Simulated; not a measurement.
**TaN: geometry relaxation (part 1 of 2)**

TaN (2 atoms in the cell), computed with DFT LDA, scalar-relativistic, plane waves, PAW, no spin polarisation.

The structure derives from an entry of the Crystallography Open Database. It belongs to a series of runs on one base structure; here: relaxed at 11 GPa. Figures and captions count atoms from 1; the log counts them from 0 in places.

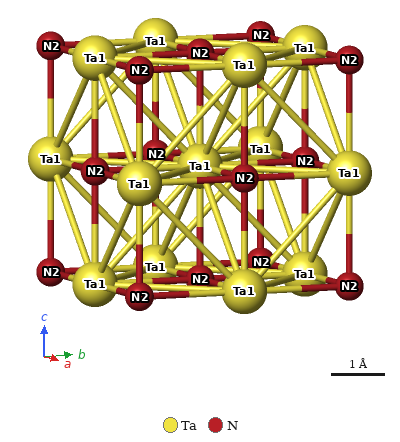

The input geometry (ball-and-stick view of the cell 4 times as large as that of the calculation, set on its symmetry axes, seen slightly off an axis; atoms are numbered from 1 in the order of the input). Near neighbours in the crystal (not all of them lie inside the picture): Ta has 6 N at 2.17 Å and 12 Ta at 3.06 Å; N has 6 Ta at 2.17 Å.

**Summary**

- outcome: converged
- space group (tolerance 0.01 Å): Fm-3m (225)
- electrons treated: 18
- free energy: −10058.7156 eV
- Fermi energy: 22.763 eV
- gap on the k-point mesh: none (metallic)
- pressure: 11.00 GPa
- final volume: 20.01 Å³
- largest force (length of the vector) at the end: under 0.001 eV/Å
- final cell: a = 3.047 Å, b = 3.047 Å, c = 3.047 Å, α = 60.00°, β = 60.00°, γ = 60.00°
- hardware: 1 thread of Intel Xeon @ 2.50GHz (Skylake/Cascade Lake), 64 GiB of memory available, shared host
- wall time: 26 s
- peak memory: 0.39 GiB

Results for this metal are sensitive to the k-point mesh. Spin–orbit coupling is left out, which matters for Ta. The cell was relaxed to the target pressure of the input; what is minimised is then the enthalpy E + pV.

**The input**
```yaml
crystal:
  lattice:
    - [0.0, 2.1653353854, 2.1653353854]
    - [2.1653353854, 0.0, 2.1653353854]
    - [2.1653353854, 2.1653353854, 0.0]
  atoms:
    - { symbol: Ta, position: [0.5, 0.5, 0.5] }
    - { symbol: "N", position: [0.0, 0.0, 0.0] }
basis:
  ecutwfc: 420
kpoints:
  mp_grid: { grid: [16, 16, 16] }
hamiltonian:
  xc: lda
scf:
  occupations: { method: fermi_dirac, width: 0.15 }
output:
  forces: true
  stress: true
  eigenvalues: true
  write_density: true
  write_potential: true
  elf: true
  volumetric_format: npy
relax:
  adjacent_minimum: "off"
  f_tol: 0.001
  max_steps: 60
  cell: { stress_tol: 0.02, p_target: 11.0 }
```

Run as:
```bash
dft run input.yaml --threads 1 --pin off --max-ram 3072MiB --backend cpu --events-out ev --progress --plain --runs-dir out
```

**Log**
```
Engine: dft, x86_64-unknown-linux-gnu
Pseudopotentials: kind: paw
Pseudopotential: Ta, paw, valence charge 13, recommended cutoff 420 eV (normal), Ta.paw
Pseudopotential: N, paw, valence charge 5, recommended cutoff 420 eV (normal), N.paw
Functional definition: SPW92
  exchange = slater_x
  correlation = pw_c
Crystal: 2 atoms, lattice volume = 20.305 Å³
Basis set: ecut = 420 eV, 411 PW (Γ)
Bands: 13, of which v1, the nominal top of the filled ones, is band 9 counted from 1 (8 counted from 0)
Symmetry: 48 space group operations
Space group: Fm-3m (ITA 225), of the structure as read, at distance tolerance 2.7e-5 Å
k-points: 145 of 4096
Non-local potential: Ta, projectors of the file, l = 0: 3, l = 1: 2, l = 2: 2, l = 3: 1
Non-local potential: N, projectors of the file, l = 0: 2, l = 1: 2, l = 2: 1
PAW form: soft (Blöchl's): semilocal exchange-correlation on the pseudo side does not see the compensation charge
PAW frozen core: Ta, regenerated for the run's functional, and the local potential with it (the file was generated under x = pbe(κ = 0.804, μ = 0.2195149727645171), c = pbe(β = 0.06672455060314922))
PAW frozen core: N, regenerated for the run's functional, and the local potential with it (the file was generated under x = pbe(κ = 0.804, μ = 0.2195149727645171), c = pbe(β = 0.06672455060314922))
PAW one-centre angular grid: Ta, 590 points (default); XC on 64 Gauss nodes
PAW one-centre angular grid: N, 110 points (default); XC on 64 Gauss nodes
Initial density: superposition of atomic densities (neutral atoms: chi_scale 0, normalization atom), corrected by the library's trained network
Initial wavefunctions: pseudopotential atomic-orbital guess
Functional: x = slater, c = lda
SCF iter   1: F=—  HF=-10058.739518 eV  |F-HF|=—  |Δ(HF+E_count)|=         —  Δρ=1.27e-2  dr2=3.69e-2  ethr=1.77e-3  ⟨swp⟩=5.2  Hψ=22105  notcnv=0  defer=49
automatic band count: the SCF goes on with 17 bands, as 13 were too few: the levels above may hold too much charge
preconditioner: auto → none  [metal: Δε(μ)=0.002 eV  Ē_g=16.007 eV  σ=0.150 eV  W_gap=0.00  n_scr=8 (ndim 8)  ℏωp=26.1 eV  f_vac=0.000  D(μ)=0.82/eV (n_scr^D=8)  sad-step TF]
SCF iter   2: F=—  HF=-10058.735230 eV  |F-HF|=—  |Δ(HF+E_count)|=   4.29e-3  Δρ=9.08e-3  dr2=1.99e-2  ethr=2.05e-4  ⟨swp⟩=1.0  Hψ=3629  notcnv=0  defer=45
SCF iter   3: F=—  HF=-10058.730533 eV  |F-HF|=—  |Δ(HF+E_count)|=   4.70e-3  Δρ=1.61e-3  dr2=5.97e-4  ethr=1.10e-4  ⟨swp⟩=1.1  Hψ=2363  notcnv=0  defer=45
SCF iter   4: F=—  HF=-10058.730297 eV  |F-HF|=—  |Δ(HF+E_count)|=   2.37e-4  Δρ=2.21e-4  dr2=1.06e-5  ethr=3.32e-6  ⟨swp⟩=1.3  Hψ=2377  notcnv=0  defer=45
SCF iter   5: F=—  HF=-10058.730294 eV  |F-HF|=—  |Δ(HF+E_count)|=   2.53e-6  Δρ=2.74e-5  dr2=8.31e-8  ethr=5.91e-8  ⟨swp⟩=2.1  Hψ=3303  notcnv=0  defer=45
SCF iter   6: F=-10058.730294 eV  HF=-10058.730294 eV  |F-HF|=7.82e-11  |Δ(HF+E_count)|=   4.71e-9  Δρ=3.55e-6  dr2=7.48e-10  ethr=4.62e-10  ⟨swp⟩=9.2  Hψ=14612  notcnv=0
SCF 1 converged in 6 iterations: F = -10058.730294 eV  dr2 = 7.48e-10
  greatest PAW one-centre occupation: 1.000 electrons in one spin orbital (limit 2), on the Ta atom at site 0 (counted from 0), in its partial waves of l = 0
relax step   1: F+E_penalty+E_count = -10058.73029400 eV  Δ(F+E_penalty+E_count) = +0.000e0 eV  max|allowed force component| = 1.239e-29 eV/Å  Δτ_max = 0.0000 Å  P = +4.999 GPa  Ω = 20.305 Å³  (6 SCF iters, dr2 threshold 1.00e-7 eV, accepted)
Crystal: 2 atoms, lattice volume = 19.882 Å³
Basis set: ecut = 420 eV, 387 PW (Γ)
Bands: 17, of which v1, the nominal top of the filled ones, is band 9 counted from 1 (8 counted from 0)
Initial density: handed on by an earlier stage of this run
Initial wavefunctions: those handed on with the density
iter 1 solved again at ethr=1.81e-5 eV; its pass at ethr=3.10e-3 eV (dr2=3.26e-3 eV) is discarded
SCF iter   1: F=—  HF=-10058.708157 eV  |F-HF|=—  |Δ(HF+E_count)|=         —  Δρ=4.11e-3  dr2=3.18e-3  ethr=1.81e-5  ⟨swp⟩=2.1  Hψ=13957  notcnv=0
preconditioner: auto → none  [metal: Δε(μ)=0.013 eV  Ē_g=16.359 eV  σ=0.150 eV  W_gap=0.02  n_scr=8 (ndim 8)  ℏωp=26.3 eV  f_vac=0.000  D(μ)=0.79/eV (n_scr^D=8)]
SCF iter   2: F=—  HF=-10058.707479 eV  |F-HF|=—  |Δ(HF+E_count)|=   6.78e-4  Δρ=1.44e-3  dr2=4.68e-4  ethr=1.77e-5  ⟨swp⟩=1.1  Hψ=2513  notcnv=0
SCF iter   3: F=—  HF=-10058.707357 eV  |F-HF|=—  |Δ(HF+E_count)|=   1.22e-4  Δρ=2.38e-4  dr2=1.19e-5  ethr=2.60e-6  ⟨swp⟩=1.1  Hψ=2490  notcnv=0
SCF iter   4: F=—  HF=-10058.707354 eV  |F-HF|=—  |Δ(HF+E_count)|=   3.04e-6  Δρ=3.68e-5  dr2=1.73e-7  ethr=6.60e-8  ⟨swp⟩=1.8  Hψ=2744  notcnv=0
iter 5 did not close the SCF: its close was put off for the readings that it lacked (scf_convergence_deferred on its scf_iter line)
SCF iter   5: F=-10058.707353 eV  HF=-10058.707353 eV  |F-HF|=2.07e-9  |Δ(HF+E_count)|=   7.88e-8  Δρ=6.59e-6  dr2=4.95e-9  ethr=9.60e-10  ⟨swp⟩=2.1  Hψ=3662  notcnv=0
SCF iter   6: F=-10058.707353 eV  HF=-10058.707353 eV  |F-HF|=2.13e-10  |Δ(HF+E_count)|=  6.37e-11  Δρ=1.46e-6  dr2=2.67e-10  ethr=2.75e-11  ⟨swp⟩=5.1  Hψ=10806  notcnv=0
SCF 2 converged in 6 iterations: F = -10058.707353 eV  dr2 = 2.67e-10
relax step   2: F+E_penalty+E_count = -10058.70735348 eV  Δ(F+E_penalty+E_count) = +2.294e-2 eV  max|allowed force component| = 9.335e-30 eV/Å  Δτ_max = 0.0000 Å  P = +13.859 GPa  Ω = 19.882 Å³  energy of the carried Pulay correction = +1.745e-3 eV  (6 SCF iters, dr2 threshold 2.00e-7 eV, accepted)
Crystal: 2 atoms, lattice volume = 20.017 Å³
iter 1 solved again at ethr=2.00e-6 eV; its pass at ethr=3.10e-3 eV (dr2=3.59e-4 eV) is discarded
SCF iter   1: F=—  HF=-10058.717287 eV  |F-HF|=—  |Δ(HF+E_count)|=         —  Δρ=1.34e-3  dr2=3.44e-4  ethr=2.00e-6  ⟨swp⟩=2.4  Hψ=13209  notcnv=0
preconditioner: auto → none  [metal: Δε(μ)=0.020 eV  Ē_g=16.256 eV  σ=0.150 eV  W_gap=0.03  n_scr=8 (ndim 8)  ℏωp=26.2 eV  f_vac=0.000  D(μ)=0.80/eV (n_scr^D=8)]
SCF iter   2: F=—  HF=-10058.717214 eV  |F-HF|=—  |Δ(HF+E_count)|=   7.27e-5  Δρ=4.72e-4  dr2=5.09e-5  ethr=1.91e-6  ⟨swp⟩=1.1  Hψ=2506  notcnv=0
SCF iter   3: F=—  HF=-10058.717201 eV  |F-HF|=—  |Δ(HF+E_count)|=   1.36e-5  Δρ=8.09e-5  dr2=1.39e-6  ethr=2.83e-7  ⟨swp⟩=1.1  Hψ=2486  notcnv=0
iter 4 did not close the SCF: its close was put off for the readings that it lacked (scf_convergence_deferred on its scf_iter line)
SCF iter   4: F=-10058.717200 eV  HF=-10058.717200 eV  |F-HF|=1.21e-8  |Δ(HF+E_count)|=   3.70e-7  Δρ=1.24e-5  dr2=2.06e-8  ethr=7.72e-9  ⟨swp⟩=1.9  Hψ=2743  notcnv=0
iter 5 did not close the SCF: its close was put off for the readings that it lacked (scf_convergence_deferred on its scf_iter line)
SCF iter   5: F=-10058.717200 eV  HF=-10058.717200 eV  |F-HF|=2.89e-10  |Δ(HF+E_count)|=   9.85e-9  Δρ=2.39e-6  dr2=6.74e-10  ethr=1.15e-10  ⟨swp⟩=2.1  Hψ=3715  notcnv=0
SCF iter   6: F=-10058.717200 eV  HF=-10058.717200 eV  |F-HF|=2.55e-11  |Δ(HF+E_count)|=  5.46e-12  Δρ=5.46e-7  dr2=3.83e-11  ethr=3.75e-12  ⟨swp⟩=4.3  Hψ=10115  notcnv=0
SCF 3 converged in 6 iterations: F = -10058.717200 eV  dr2 = 3.83e-11
relax step   3: F+E_penalty+E_count = -10058.71720027 eV  Δ(F+E_penalty+E_count) = -9.847e-3 eV  max|allowed force component| = 4.970e-29 eV/Å  Δτ_max = 0.0000 Å  P = +10.936 GPa  Ω = 20.017 Å³  energy of the carried Pulay correction = +1.186e-3 eV  (6 SCF iters, dr2 threshold 2.00e-7 eV, accepted)
Crystal: 2 atoms, lattice volume = 20.014 Å³
iter 1 solved again at ethr=9.34e-10 eV; its pass at ethr=3.10e-3 eV (dr2=1.68e-7 eV) is discarded
SCF iter   1: F=—  HF=-10058.717008 eV  |F-HF|=—  |Δ(HF+E_count)|=         —  Δρ=2.90e-5  dr2=1.62e-7  ethr=9.34e-10  ⟨swp⟩=2.6  Hψ=13165  notcnv=0
preconditioner: auto → none  [metal: Δε(μ)=0.021 eV  Ē_g=16.263 eV  σ=0.150 eV  W_gap=0.03  n_scr=8 (ndim 8)  ℏωp=26.2 eV  f_vac=0.000  D(μ)=0.80/eV (n_scr^D=8)]
SCF iter   2: F=—  HF=-10058.717008 eV  |F-HF|=—  |Δ(HF+E_count)|=   3.40e-8  Δρ=1.03e-5  dr2=2.41e-8  ethr=8.98e-10  ⟨swp⟩=1.1  Hψ=2504  notcnv=0
iter 3 did not close the SCF: its close was put off for the readings that it lacked (scf_convergence_deferred on its scf_iter line)
SCF iter   3: F=-10058.717008 eV  HF=-10058.717008 eV  |F-HF|=4.91e-10  |Δ(HF+E_count)|=   6.24e-9  Δρ=1.74e-6  dr2=6.39e-10  ethr=1.34e-10  ⟨swp⟩=1.1  Hψ=2496  notcnv=0
iter 4 did not close the SCF: its close was put off for the readings that it lacked (scf_convergence_deferred on its scf_iter line)
SCF iter   4: F=-10058.717008 eV  HF=-10058.717008 eV  |F-HF|=1.09e-11  |Δ(HF+E_count)|=  1.76e-10  Δρ=2.62e-7  dr2=9.21e-12  ethr=3.55e-12  ⟨swp⟩=1.9  Hψ=2752  notcnv=0
iter 5 did not close the SCF: its close was put off for the readings that it lacked (scf_convergence_deferred on its scf_iter line)
SCF iter   5: F=-10058.717008 eV  HF=-10058.717008 eV  |F-HF|=0.00e0  |Δ(HF+E_count)|=  3.64e-12  Δρ=4.52e-8  dr2=2.24e-13  ethr=1.00e-12  ⟨swp⟩=1.0  Hψ=2467  notcnv=0
iter 6 did not close the SCF: its close was put off for the readings that it lacked (scf_convergence_deferred on its scf_iter line)
SCF iter   6: F=-10058.717008 eV  HF=-10058.717008 eV  |F-HF|=5.46e-12  |Δ(HF+E_count)|=  3.64e-12  Δρ=1.22e-8  dr2=3.26e-14  ethr=1.00e-12  ⟨swp⟩=1.0  Hψ=2465  notcnv=0
SCF iter   7: F=-10058.717008 eV  HF=-10058.717008 eV  |F-HF|=0.00e0  |Δ(HF+E_count)|=  1.82e-12  Δρ=7.06e-10  dr2=6.10e-17  ethr=1.00e-12  ⟨swp⟩=3.0  Hψ=7582  notcnv=0
SCF 4 converged in 7 iterations: F = -10058.717008 eV  dr2 = 6.10e-17
relax step   4: F+E_penalty+E_count = -10058.71700816 eV  Δ(F+E_penalty+E_count) = +1.921e-4 eV  max|allowed force component| = 5.686e-30 eV/Å  Δτ_max = 0.0000 Å  P = +10.999 GPa  Ω = 20.014 Å³  energy of the carried Pulay correction = +1.198e-3 eV  (7 SCF iters, accepted)
Initial wavefunctions: pseudopotential atomic-orbital guess (no wavefunctions were taken with the density)
iter 1 solved again at ethr=1.89e-8 eV; its pass at ethr=3.10e-3 eV (dr2=3.40e-6 eV) is discarded
SCF iter   1: F=—  HF=-10058.715892 eV  |F-HF|=—  |Δ(HF+E_count)|=         —  Δρ=9.77e-5  dr2=3.18e-7  ethr=1.89e-8  ⟨swp⟩=3.2  Hψ=19193  notcnv=0
SCF iter   2: F=—  HF=-10058.715891 eV  |F-HF|=—  |Δ(HF+E_count)|=   3.20e-7  Δρ=4.53e-5  dr2=5.16e-8  ethr=1.77e-9  ⟨swp⟩=2.0  Hψ=3143  notcnv=0
SCF iter   3: F=—  HF=-10058.715891 eV  |F-HF|=—  |Δ(HF+E_count)|=   1.93e-8  Δρ=4.40e-6  dr2=6.73e-10  ethr=2.87e-10  ⟨swp⟩=2.0  Hψ=3054  notcnv=0
SCF iter   4: F=—  HF=-10058.715891 eV  |F-HF|=—  |Δ(HF+E_count)|=  3.67e-10  Δρ=2.01e-7  dr2=3.74e-12  ethr=3.74e-12  ⟨swp⟩=1.4  Hψ=2636  notcnv=0
iter 5 did not close the SCF: its close was put off for the readings that it lacked (scf_convergence_deferred on its scf_iter line)
SCF iter   5: F=-10058.715891 eV  HF=-10058.715891 eV  |F-HF|=7.28e-12  |Δ(HF+E_count)|=  1.82e-12  Δρ=3.32e-8  dr2=7.09e-14  ethr=1.00e-12  ⟨swp⟩=1.0  Hψ=2465  notcnv=0
iter 6 did not close the SCF: its close was put off for the readings that it lacked (scf_convergence_deferred on its scf_iter line)
SCF iter   6: F=-10058.715891 eV  HF=-10058.715891 eV  |F-HF|=5.46e-12  |Δ(HF+E_count)|=  1.82e-12  Δρ=5.29e-9  dr2=5.96e-15  ethr=1.00e-12  ⟨swp⟩=1.0  Hψ=2465  notcnv=0
iter 7 did not close the SCF: its close was put off for the readings that it lacked (scf_convergence_deferred on its scf_iter line)
SCF iter   7: F=-10058.715891 eV  HF=-10058.715891 eV  |F-HF|=1.82e-12  |Δ(HF+E_count)|=  3.64e-12  Δρ=8.92e-10  dr2=8.50e-17  ethr=1.00e-12  ⟨swp⟩=1.0  Hψ=2465  notcnv=0
iter 8 did not close the SCF: its close was put off for the readings that it lacked (scf_convergence_deferred on its scf_iter line)
SCF iter   8: F=-10058.715891 eV  HF=-10058.715891 eV  |F-HF|=0.00e0  |Δ(HF+E_count)|=    0.00e0  Δρ=3.06e-10  dr2=1.83e-17  ethr=1.00e-12  ⟨swp⟩=1.0  Hψ=2465  notcnv=0
SCF iter   9: F=-10058.715891 eV  HF=-10058.715891 eV  |F-HF|=1.82e-12  |Δ(HF+E_count)|=  5.46e-12  Δρ=1.92e-11  dr2=8.20e-20  ethr=1.00e-12  ⟨swp⟩=1.4  Hψ=5618  notcnv=0
SCF 5 converged in 9 iterations: F = -10058.715891 eV  dr2 = 8.20e-20
relax step   5: F+E_penalty+E_count = -10058.71589123 eV  Δ(F+E_penalty+E_count) = +1.117e-3 eV  max|allowed force component| = 9.828e-30 eV/Å  Δτ_max = 0.0000 Å  P = +10.912 GPa  Ω = 20.014 Å³  stress off target by 8.78e-2 GPa  SCF on the basis re-selected at this cell (its energy is not comparable with the rows above)  (9 SCF iters)
basis re-selected at this cell: Δ(F+E_penalty+E_count) = +1.117e-3 eV, ΔP = -0.087 GPa vs the last step (what re-selecting the basis moved, of the pressure what is left beyond the Pulay correction that the steps carried, after the strain that the cell walked since its last selection, with what the two solves' SCF thresholds leave and, on support functions, any second-order correction that the steps lacked; it is no measure of the basis error at this ecutwfc). This SCF's stress stands 8.78e-2 GPa from its target on what of the cell is left free (relax.cell.stress_tol is 2.00e-2 GPa) and its largest allowed force component is 9.83e-30 eV/Å (relax.f_tol is 1.00e-3 eV/Å): not within both, so this SCF does not close the relaxation
Crystal: 2 atoms, lattice volume = 20.010 Å³
iter 1 solved again at ethr=1.82e-9 eV; its pass at ethr=3.10e-3 eV (dr2=3.28e-7 eV) is discarded
```
